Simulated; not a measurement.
Single-point calculation of CeAl3Au

The run: single-point calculation of CeAl3Au (I4mm, 5 atoms in the cell). Method and program: DFT PBE, scalar-relativistic, plane waves, PAW, no spin polarisation.

The structure derives from a Materials Project entry. Figures and captions count atoms from 1; the log counts them from 0 in places.

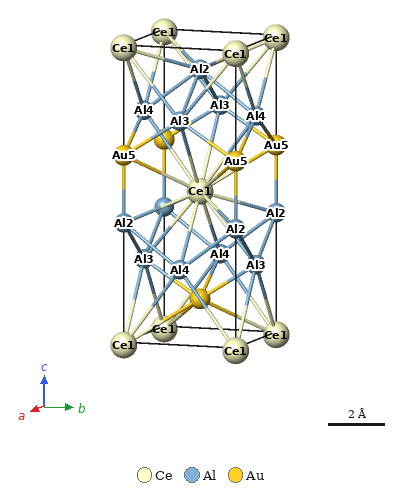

**Figure 1.** The structure as given in the input (ball-and-stick view of the cell 2 times as large as that of the calculation, set on its symmetry axes, seen slightly off an axis; atoms are numbered from 1 in the order of the input).

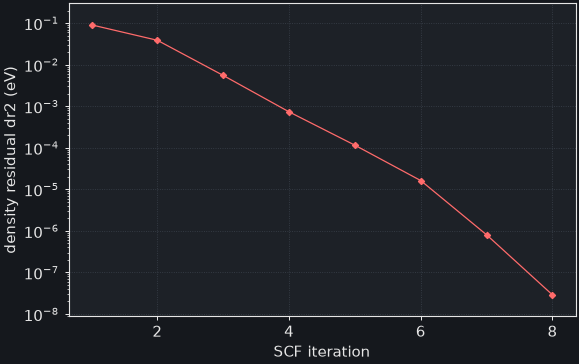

**Figure 2.** Convergence of the self-consistent field: density residual dr2 against the SCF iteration. The residual falls at every step.

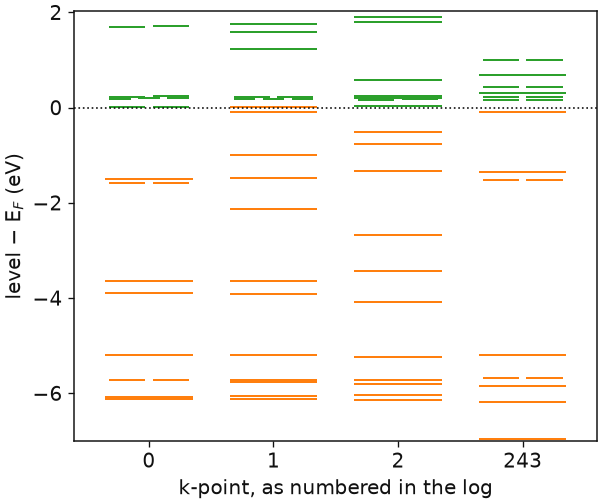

**Figure 3.** Kohn–Sham levels near the Fermi level (dotted) at the few k-points that the log prints; levels within 0.02 eV of each other stand side by side. The system is metallic on the full mesh.

The input that produced these results follows, with the program's output.

Input file:
```yaml
crystal:
  lattice:
    - [-2.1647036883, 2.1647036883, 5.4578121178]
    - [2.1647036883, -2.1647036883, 5.4578121178]
    - [2.1647036883, 2.1647036883, -5.4578121178]
  atoms:
    - { symbol: Ce, position: [0.9905267308, 0.9905267308, 0.0] }
    - { symbol: Al, position: [0.4013706311, 0.4013706311, 0.0] }
    - { symbol: Al, position: [0.2536503387, 0.7536503387, 0.5] }
    - { symbol: Al, position: [0.7536503387, 0.2536503387, 0.5] }
    - { symbol: Au, position: [0.6288019608, 0.6288019608, 0.0] }
basis:
  ecutwfc: 420
  ecutrho_ratio: 4
kpoints:
  mp_grid: { grid: [14, 14, 14] }
hamiltonian:
  xc: pbe
scf:
  occupations: { method: gaussian, width: 0.05 }
output:
  forces: true
  stress: true
  eigenvalues: true
```

Run as:
```bash
dft run input.yaml --threads 4 --pin off --max-ram 10240MiB --backend cpu --events-out ev --progress --plain --runs-dir out
```

What the program printed:
```
basis.fft_grid_basis auto: the FFT boxes are laid along the combinations [[1, 0, 1], [0, 1, 1], [0, 0, 1]] of the cell's own vectors, 4.329, 4.329 and 6.258 Å long. The dense box has 30×30×45 points. Along the cell's own vectors, as sized, it would have 45×45×45, 2.25 times as many. Of the 8 symmetry operations that the crystal satisfies within crystal.symmetry.tolerance (time reversal apart; of a slab, those that keep its plane) the dense box along the cell's own vectors carries 8, and the one as laid loses 6 of those. basis.fft_grid_basis: typed keeps the cell's own vectors: state it where this run's energies or levels are differenced outside the engine with another run's, or held beside a run that keeps those vectors.
band count auto-derived: 30 (N_el = 40.0; filled up to band 20; 25 by the electrons, moments and atoms)
Engine: dft, x86_64-unknown-linux-gnu
Pseudopotentials: kind: paw
Pseudopotential: Ce, paw, valence charge 12, recommended cutoff 420 eV (normal), Ce.paw
Pseudopotential: Al, paw, valence charge 3, recommended cutoff 420 eV (normal), Al.paw
Pseudopotential: Au, paw, valence charge 19, recommended cutoff 420 eV (normal), Au.paw
Functional definition: PBE
  parameter kappa = 0.804
  parameter beta = 0.06672455060314922
  exchange = pbe_x(kappa = kappa, mu = beta*pi^2/3)
  correlation = pbe_c(beta = beta)
Crystal: 5 atoms, lattice volume = 102.300 Å³
Basis set: ecut = 420 eV, 1987 PW (Γ), FFT grids on a1+a3, a2+a3, a3, exchange–correlation on 60×60×90 points (8 copies of the dense FFT grid, shifted against one another)
Bands: 30, of which v1, the nominal top of the filled ones, is band 20 counted from 1 (19 counted from 0)
Symmetry: 8 space group operations
Space group: I4mm (ITA 107), of the structure as read, at distance tolerance 4.7e-5 Å
k-points: 244 of 2744 (time reversal used)
Non-local potential: Ce, projectors of the file, l = 0: 3, l = 1: 2, l = 2: 2, l = 3: 3
Non-local potential: Al, projectors of the file, l = 0: 2, l = 1: 2, l = 2: 1
Non-local potential: Au, projectors of the file, l = 0: 3, l = 1: 2, l = 2: 2, l = 3: 1
PAW form: soft (Blöchl's): semilocal exchange-correlation on the pseudo side does not see the compensation charge
PAW one-centre angular grid: Ce, 590 points (default); XC on 64 Gauss nodes
PAW one-centre angular grid: Al, 110 points (default); XC on 64 Gauss nodes
PAW one-centre angular grid: Au, 590 points (default); XC on 64 Gauss nodes
Initial density: superposition of atomic densities (neutral atoms: chi_scale 0, normalization atom), corrected by the library's trained network
Initial wavefunctions: pseudopotential atomic-orbital guess
Functional: x = pbe(κ = 0.804, μ = 0.2195149727645171), c = pbe(β = 0.06672455060314922)
SCF iter   1: F=—  HF=-21340.322701 eV  |F-HF|=—  |Δ(HF+E_count)|=         —  Δρ=8.40e-3  dr2=9.05e-2  ethr=1.77e-3  ⟨swp⟩=6.4  Hψ=32256  notcnv=0
preconditioner: auto → Kerker (q_TF=auto, 2.333 Å⁻¹)  [metal: Δε(μ)=0.003 eV  Ē_g=7.849 eV  σ=0.050 eV  W_gap=0.04  n_scr=24 (ndim 8)  ℏωp=20.1 eV  f_vac=0.001  D(μ)=7.53/eV (n_scr^D=78)]
SCF iter   2: F=—  HF=-21340.319686 eV  |F-HF|=—  |Δ(HF+E_count)|=   3.02e-3  Δρ=5.33e-3  dr2=3.85e-2  ethr=2.26e-4  ⟨swp⟩=2.0  Hψ=11039  notcnv=0  defer=230
SCF iter   3: F=—  HF=-21340.320483 eV  |F-HF|=—  |Δ(HF+E_count)|=   7.97e-4  Δρ=3.23e-3  dr2=5.49e-3  ethr=9.61e-5  ⟨swp⟩=2.0  Hψ=8677  notcnv=0  defer=230
SCF iter   4: F=—  HF=-21340.317852 eV  |F-HF|=—  |Δ(HF+E_count)|=   2.63e-3  Δρ=9.07e-4  dr2=7.30e-4  ethr=1.37e-5  ⟨swp⟩=2.0  Hψ=12413  notcnv=0  defer=230
SCF iter   5: F=—  HF=-21340.317766 eV  |F-HF|=—  |Δ(HF+E_count)|=   8.61e-5  Δρ=2.36e-4  dr2=1.15e-4  ethr=1.83e-6  ⟨swp⟩=2.0  Hψ=8290  notcnv=0  defer=230
SCF iter   6: F=—  HF=-21340.317748 eV  |F-HF|=—  |Δ(HF+E_count)|=   1.78e-5  Δρ=9.55e-5  dr2=1.62e-5  ethr=2.87e-7  ⟨swp⟩=2.2  Hψ=8373  notcnv=0  defer=230
SCF iter   7: F=—  HF=-21340.317750 eV  |F-HF|=—  |Δ(HF+E_count)|=   1.83e-6  Δρ=2.40e-5  dr2=8.02e-7  ethr=4.05e-8  ⟨swp⟩=2.0  Hψ=8710  notcnv=0  defer=238
SCF iter   8: F=-21340.317750 eV  HF=-21340.317750 eV  |F-HF|=2.57e-8  |Δ(HF+E_count)|=   9.88e-8  Δρ=4.71e-6  dr2=2.88e-8  ethr=2.50e-10  ⟨swp⟩=7.8  Hψ=33546  notcnv=0
SCF 1 converged in 8 iterations: F = -21340.317750 eV  dr2 = 2.88e-8
  greatest PAW one-centre occupation: 1.000 electrons in one spin orbital (limit 2), on the Au atom at site 4 (counted from 0), in its partial waves of l = 0
SCF converged after 8 iterations
Free energy (F): -21340.317750 eV
Harris-Foulkes:  -21340.317750 eV  (|F-HF|=2.57e-8)
Internal energy: -21340.307162 eV  (E = F + TS)
E sigma→0 (E₀):  -21340.312456 eV
Entropy (-TS):   -0.010588 eV (-2.118 meV/atom)
Fermi energy:    11.351320 eV
--- Per-component energies (eV) ---
  E_band       = -387.398084
  E_kinetic    = 1041.461698
  E_local      = -3658.290280  (includes V_loc(G=0)·N_el)
  E_nonlocal   = 58.201636
  E_hartree    = 1557.871279
  E_xc         = -571.493515
  E_vxc        = -611.288154  (∫ρ·V_xc dr)
  E_paw        = -16584.749487  (= ΣΔE_a)
  E_vpaw       = -333.227968  (= ΣTr[D̂ρ^β])
  E_aug_tail   = 0.001404  (compensation charges beyond the density's cutoff)
  E_ewald      = -3183.309897
  E_smearing   = -0.010588  (= −TS)
  E_closure    = 0.000000  (closes the sum)
  Σ components = -21340.317750   (vs F -21340.317750, Δ=0.00e0)
--- Forces (eV/Å), atoms counted from 1 ---
  atom   1  Ce    -0.00000000     0.00000000    -0.04332140
  atom   2  Al    -0.00000000    -0.00000000     0.00135461
  atom   3  Al    -0.00000000     0.00000000     0.03542545
  atom   4  Al     0.00000000     0.00000000     0.03542545
  atom   5  Au     0.00000000     0.00000000    -0.02890574
  max |Σ_I F_I| component: 2.16e-5 eV/Å
--- Stress (GPa, compression-positive) ---
       -0.193963       0.000000      -0.000000
        0.000000      -0.193963      -0.000000
       -0.000000       0.000000      -1.135844
  P = ⅓ Tr σ = -0.5079 GPa (-5.079 kbar)
--- Band table (eV; the first three rows and the last of 244) ---
  k-point 0: bands = ["-95.4613", "-46.9079", "-46.8261", "-46.8261", "-23.4555", "-6.3464", "-6.1595", "-6.1595", "1.8933", "5.2274", "5.2801", "5.6271", "5.6271", "6.1541", "7.4541", "7.7013", "9.7736", "9.7736", "9.8456", "11.3631", "11.3631", "11.5383", "11.5425", "11.5425", "11.5691", "11.5873", "13.0434", "13.0558", "13.4212", "13.4212"]
  k-point 1: bands = ["-95.4613", "-46.9079", "-46.8261", "-46.8261", "-23.4546", "-6.3435", "-6.1713", "-6.1682", "1.9845", "5.2300", "5.2894", "5.5943", "5.6199", "6.1441", "7.4441", "7.7135", "9.2116", "9.8822", "10.3551", "11.2619", "11.3547", "11.5333", "11.5381", "11.5417", "11.5779", "11.5801", "12.5890", "12.9363", "13.1001", "13.8107"]
  k-point 2: bands = ["-95.4613", "-46.9078", "-46.8261", "-46.8261", "-23.4521", "-6.3360", "-6.2022", "-6.1924", "2.2470", "5.2123", "5.3150", "5.5403", "5.6282", "6.1049", "7.2701", "7.9183", "8.6721", "10.0235", "10.5865", "10.8342", "11.3926", "11.5200", "11.5262", "11.5426", "11.5643", "11.5934", "11.9401", "13.1577", "13.2541", "14.4207"]
  k-point 243: bands = ["-95.4613", "-46.9078", "-46.8261", "-46.8261", "-23.4552", "-6.3749", "-6.1603", "-6.1603", "2.7364", "4.3797", "5.1715", "5.4998", "5.6624", "5.6624", "6.1628", "9.8220", "9.8220", "10.0062", "11.2582", "11.5158", "11.5158", "11.5655", "11.5721", "11.6604", "11.7832", "11.7832", "12.0456", "12.3423", "12.3423", "13.7712"]
```

Results in brief:

```tsv
quantity	value
outcome	converged
space group (tolerance 0.01 Å)	I4mm (107)
electrons treated	40
free energy	−21340.3177 eV
Fermi energy	11.351 eV
gap on the k-point mesh	none (metallic)
pressure	−0.51 GPa
largest force (length of the vector)	0.043 eV/Å
hardware	4 threads of Intel Xeon @ 2.70GHz, 189 GiB of memory available, shared host
wall time	25 s (CPU time 95 s)
peak memory	0.87 GiB
```

The f shell of Ce is treated without spin polarisation, U or localised f states, so volume, moduli and energies can differ much from those of the real material. Spin–orbit coupling is left out, which matters for Au.
